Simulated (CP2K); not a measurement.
# ClF (chlorine monofluoride): AM1

What is the vertical singlet–triplet gap of ClF (chlorine monofluoride) at AM1? 

The calculation is run with CP2K 2026.2.

10 further runs of the same task are left out: 5 that didn't finish, 5 set aside as unsound or not needed.

**What was measured.**

NIST CCCBDB quotes, for the gas: dipole moment 0.88 D.

How close the calculation comes is told below.

## Step 1: The molecule

ClF has 2 atoms, charge 0, and is taken as a singlet. As SMILES, `FCl`. The shape is that of a PBE0-D4/def2-TZVP optimisation.

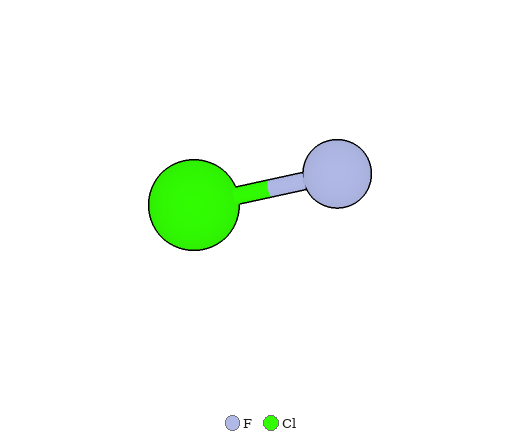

The structure, seen from a chosen angle (fluorine light blue, chlorine green).

## Step 2: A single-point energy at AM1

The input, molecule.xyz:

```xyz
2

F      0.000000     0.000000     0.031290
Cl     0.000000     0.000000     1.650960
```

The input, job.inp:

```
&GLOBAL
    PROJECT_NAME job
    RUN_TYPE ENERGY
    PRINT_LEVEL MEDIUM
&END GLOBAL

&FORCE_EVAL
    METHOD Quickstep
    &DFT
        &QS
            METHOD AM1
            EPS_DEFAULT 1.0E-10
            &SE
                &COULOMB
                    CUTOFF [angstrom] 50
                    RC_RANGE [angstrom] 0
                &END COULOMB
                &EXCHANGE
                    CUTOFF [angstrom] 50
                    RC_RANGE [angstrom] 0
                &END EXCHANGE
            &END SE
        &END QS
        &POISSON
            PERIODIC NONE
            POISSON_SOLVER ANALYTIC
        &END POISSON
        &SCF
            SCF_GUESS ATOMIC
            EPS_SCF 1.0E-06
            MAX_SCF 80
            ADDED_MOS 2
            &DIAGONALIZATION
                ALGORITHM STANDARD
            &END DIAGONALIZATION
            &MIXING
                METHOD DIRECT_P_MIXING
                ALPHA 0.4
            &END MIXING
        &END SCF
        &PRINT
            &MOMENTS
                PERIODIC F
                REFERENCE COM
                MAX_MOMENT 1
            &END MOMENTS
            &MO ON
                ENERGIES T
                OCCUPATION_NUMBERS T
                NDIGITS 6
                &EACH
                    QS_SCF 0
                &END EACH
                ADD_LAST NUMERIC
            &END MO
            &HIRSHFELD OFF
            &END HIRSHFELD
        &END PRINT
    &END DFT
    &SUBSYS
        &CELL
            ABC 16 16 17.6
            PERIODIC NONE
        &END CELL
        &TOPOLOGY
            COORD_FILE_NAME molecule.xyz
            COORD_FILE_FORMAT XYZ
            &CENTER_COORDINATES
            &END CENTER_COORDINATES
        &END TOPOLOGY
    &END SUBSYS
&END FORCE_EVAL
```

The run is started by

```console
$ OMP_NUM_THREADS=1 cp2k.psmp job.inp > job.out
```

What it wrote:

```text
CP2K| version string:                                       CP2K version 2026.2
 CP2K| Input file name                                                   job.inp

 GLOBAL| Basis set file name                                           BASIS_SET
 GLOBAL| Potential file name                                           POTENTIAL
 GLOBAL| Coordinate file name                                       molecule.xyz
 GLOBAL| Method name                                                        CP2K
 GLOBAL| Project name                                                        job
 GLOBAL| Run type                                                         ENERGY
 GLOBAL| FFT library                                                       FFTW3
 GLOBAL| Diagonalization library                                       ScaLAPACK
 GLOBAL| Global print level                                               MEDIUM
 GLOBAL| Total number of message passing processes                             1
 GLOBAL| Number of threads for this process                                    1
 GLOBAL| CPU model name                                                  UNKNOWN

 CELL| Volume [angstrom^3]:                                          4505.600000
 CELL| Vector a [angstrom]:      16.000     0.000     0.000   |a| =    16.000000
 CELL| Vector b [angstrom]:       0.000    16.000     0.000   |b| =    16.000000
 CELL| Vector c [angstrom]:       0.000     0.000    17.600   |c| =    17.600000
 CELL| Angle (b,c), alpha [degree]:                                    90.000000
 CELL| Angle (a,c), beta  [degree]:                                    90.000000
 CELL| Angle (a,b), gamma [degree]:                                    90.000000
 CELL| Numerically orthorhombic:                                             YES
 CELL| Periodicity                                                          NONE

 GENERATE|  Preliminary Number of Bonds generated:                             0
 GENERATE|  Achieved consistency in connectivity generation.

                                   2008 - 2015

 SEMIEMPIRICAL|                             Coulomb Integral cutoff/taper values
 SEMIEMPIRICAL| Cutoff [a.u.]                                             94.486
 SEMIEMPIRICAL| Taper  [a.u.]                                             94.486
 SEMIEMPIRICAL| Range  [a.u.]                                              0.000

 SEMIEMPIRICAL|                            Exchange Integral cutoff/taper values
 SEMIEMPIRICAL| Cutoff [a.u.]                                             94.486
 SEMIEMPIRICAL| Taper  [a.u.]                                             94.486
 SEMIEMPIRICAL| Range  [a.u.]                                              0.000

 *** WARNING in qs_environment.F:2210 :: More added MOs requested than     ***
 *** available. The full set of unoccupied MOs will be used. Use           ***
 *** 'ADDED_MOS -1' to always use all available MOs and to get rid of this ***
 *** warning.                                                              ***

 ATOMIC KIND INFORMATION

  1. Atomic kind: F                                     Number of atoms:       1

     Orbital Basis Set                                           Fluorine_STO-6G

       Number of orbital shell sets:                                           2
       Number of orbital shells:                                               2
       Number of primitive Cartesian functions:                               12
       Number of Cartesian basis functions:                                    4
       Number of spherical basis functions:                                    4
       Norm type:                                                              2

     AE Potential information for                                       Fluorine
       Gaussian exponent of the core charge distribution:               3.858025
       Electronic configuration (s p d ...):                       2   5   0   0

  2. Atomic kind: Cl                                    Number of atoms:       1

     Orbital Basis Set                                           Chlorine_STO-6G

       Number of orbital shell sets:                                           2
       Number of orbital shells:                                               2
       Number of primitive Cartesian functions:                               12
       Number of Cartesian basis functions:                                    4
       Number of spherical basis functions:                                    4
       Norm type:                                                              2

     AE Potential information for                                       Chlorine
       Gaussian exponent of the core charge distribution:               2.040608
       Electronic configuration (s p d ...):                       2   5   0   0

 MOLECULE KIND INFORMATION

 All atoms are their own molecule, skipping detailed information

 TOTAL NUMBERS AND MAXIMUM NUMBERS

  Total number of            - Atomic kinds:                                   2
                             - Atoms:                                          2
                             - Shell sets:                                     4
                             - Shells:                                         4
                             - Primitive Cartesian functions:                 24
                             - Cartesian basis functions:                      8
                             - Spherical basis functions:                      8

  Maximum angular momentum of the orbital basis functions:                     1

 MODULE QUICKSTEP: ATOMIC COORDINATES IN ANGSTROM

   Atom Kind Element         X             Y             Z       Z(eff)     Mass
      1    1 F     9      8.000000      8.000000      7.990165   7.0000  18.9984
      2    2 Cl   17      8.000000      8.000000      9.609835   7.0000  35.4530

 SCF PARAMETERS         Density guess:                                    ATOMIC
                        --------------------------------------------------------
                        max_scf:                                              80
                        max_scf_history:                                       0
                        max_diis:                                              4
                        --------------------------------------------------------
                        eps_scf:                                        1.00E-06
                        eps_scf_history:                                0.00E+00
                        eps_diis:                                       1.00E-01
                        eps_eigval:                                     1.00E-05
                        --------------------------------------------------------
                        level_shift [a.u.]:                             0.000000
                        added MOs                                         1    0
                        --------------------------------------------------------
                        Mixing method:                           DIRECT_P_MIXING
                        --------------------------------------------------------
                        No outer SCF

 PW_GRID| Information for grid number                                          1
 PW_GRID| Cutoff [a.u.]                                                      1.0
 PW_GRID| spherical cutoff:                                                   NO
 PW_GRID|   Bounds   1             -7       7                Points:          15
 PW_GRID|   Bounds   2             -7       7                Points:          15
 PW_GRID|   Bounds   3             -7       7                Points:          15
 PW_GRID| Volume element (a.u.^3)   9.009         Volume (a.u.^3)     30405.2963
 PW_GRID| Grid span                                                    FULLSPACE

 POISSON| Solver                                                        ANALYTIC
 POISSON| Periodicity                                                       NONE

 Extrapolation method: initial_guess

 Number of electrons:                                                         14
 Number of occupied orbitals:                                                  7
 Number of molecular orbitals:                                                 8

 Number of orbital functions:                                                  8
 Number of independent orbital functions:                                      8

 SCF WAVEFUNCTION OPTIMIZATION

  Step     Update method      Time    Convergence         Total energy    Change
  ------------------------------------------------------------------------------
     1 P_Mix/Diag. 0.40E+00    0.0     0.97415002       -30.3003257728 -3.03E+01
     2 P_Mix/Diag. 0.40E+00    0.0     0.58111659       -30.7071111761 -4.07E-01
     3 P_Mix/Diag. 0.40E+00    0.0     0.35429861       -30.9959583292 -2.89E-01
     4 P_Mix/Diag. 0.40E+00    0.0     0.21551997       -31.1857223552 -1.90E-01
     5 P_Mix/Diag. 0.40E+00    0.0     0.13102868       -31.3056222650 -1.20E-01
     6 P_Mix/Diag. 0.40E+00    0.0     0.07968434       -31.3797839904 -7.42E-02
     7 DIIS/Diag.  0.28E-02    0.0     0.05524721       -31.4251008622 -4.53E-02
     8 DIIS/Diag.  0.42E-04    0.0     0.00040561       -31.4942928243 -6.92E-02
     9 DIIS/Diag.  0.16E-03    0.0     0.00283707       -31.4942927995  2.49E-08
    10 DIIS/Diag.  0.16E-02    0.0     0.00316343       -31.4942899571  2.84E-06
    11 DIIS/Diag.  0.71E-05    0.0     0.00001407       -31.4942928275 -2.87E-06
    12 DIIS/Diag.  0.25E-07    0.0     0.00000007       -31.4942928276 -5.80E-11

  *** SCF run converged in    12 steps ***

  Core-core repulsion energy [eV]:                            386.82785080345161
  Core Hamiltonian energy [eV]:                             -1417.46516733299632
  Two-electron integral energy [eV]:                          347.26805021401043
  Electronic energy [eV]:                                   -1243.83114222599124

  Total energy [eV]:                                         -857.00329142253963

  Atomic reference energy [eV]:                               856.56528714647959
  Heat of formation [kcal/mol]:                               -10.10061935892866

 MO| EIGENVALUES AND OCCUPATION NUMBERS
 MO|
 MO|  Index      Eigenvalue [a.u.]        Eigenvalue [eV]             Occupation
 MO|      1              -1.734869             -47.208176               2.000000
 MO|      2              -1.399479             -38.081764               2.000000
 MO|      3              -0.667584             -18.165897               2.000000
 MO|      4              -0.606925             -16.515264               2.000000
 MO|      5              -0.606925             -16.515264               2.000000
 MO|      6              -0.452874             -12.323338               2.000000
 MO|      7              -0.452874             -12.323338               2.000000
 MO|      8               0.005045               0.137277               0.000000
 MO| Sum:                                                              14.000000
 MO| E(Fermi):           -0.452874 a.u.        -12.323338 eV
 MO| Band gap:            0.457919 a.u.         12.460615 eV

 POPULATION ANALYSIS

  # Atom   Element   Kind        Atomic population                    Net charge
       1      F         1                 7.106677                     -0.106677
       2      Cl        2                 6.893323                      0.106677
 # Total charge                          14.000000                      0.000000

 SE_DIPOLE| Dipole type                                             non-periodic
 SE_DIPOLE| Moment [a.u.]           0.00000000      -0.00000000      -0.36706758
 SE_DIPOLE| Moment [Debye]          0.00000000      -0.00000000      -0.93299263
 SE_DIPOLE| Derivative [a.u.]       0.00000000       0.00000000       0.00000000

 ENERGY| Total FORCE_EVAL ( QS ) energy [hartree]            -31.494292827597363

 MEMORY| Estimated peak process memory [MiB]                                 138

 -------------------------------------------------------------------------------
 ----                             MULTIGRID INFO                            ----
 -------------------------------------------------------------------------------
 total grid count     :           600              cutoff [a.u.]            1.00

 -------------------------------------------------------------------------------
 -                                                                             -
 -                                T I M I N G                                  -
 -                                                                             -
 -------------------------------------------------------------------------------
 SUBROUTINE                       CALLS  ASD         SELF TIME        TOTAL TIME
                                MAXIMUM       AVERAGE  MAXIMUM  AVERAGE  MAXIMUM
 CP2K                                 1  1.0    0.003    0.003    0.023    0.023
 qs_energies                          1  2.0    0.000    0.000    0.015    0.015
 scf_env_do_scf                       1  3.0    0.000    0.000    0.014    0.014
 scf_env_do_scf_inner_loop           12  4.0    0.001    0.001    0.014    0.014
 qs_scf_new_mos                      12  5.0    0.000    0.000    0.010    0.010
 calculate_dm_sparse                 12  6.0    0.000    0.000    0.007    0.007
 cp_dbcsr_plus_fm_fm_t               12  7.0    0.000    0.000    0.006    0.006
 dbcsr_multiply_generic              12  8.0    0.000    0.000    0.005    0.005
 qs_init_subsys                       1  2.0    0.001    0.001    0.003    0.003
 qs_ks_update_qs_env                 12  5.0    0.000    0.000    0.003    0.003
 make_m2s                            24  9.0    0.000    0.000    0.003    0.003
 rebuild_ks_matrix                   12  6.0    0.000    0.000    0.002    0.002
 build_se_fock_matrix                12  7.0    0.000    0.000    0.002    0.002
 build_fock_matrix_coulomb           12  8.0    0.000    0.000    0.002    0.002
 topology_control                     1  2.0    0.000    0.000    0.002    0.002
 -------------------------------------------------------------------------------

 -------------------------------------------------------------------------------
```

It took 0.26 s on 1 thread of Arm Neoverse V1, shared host.

(Part 1 of 2 ends here.)
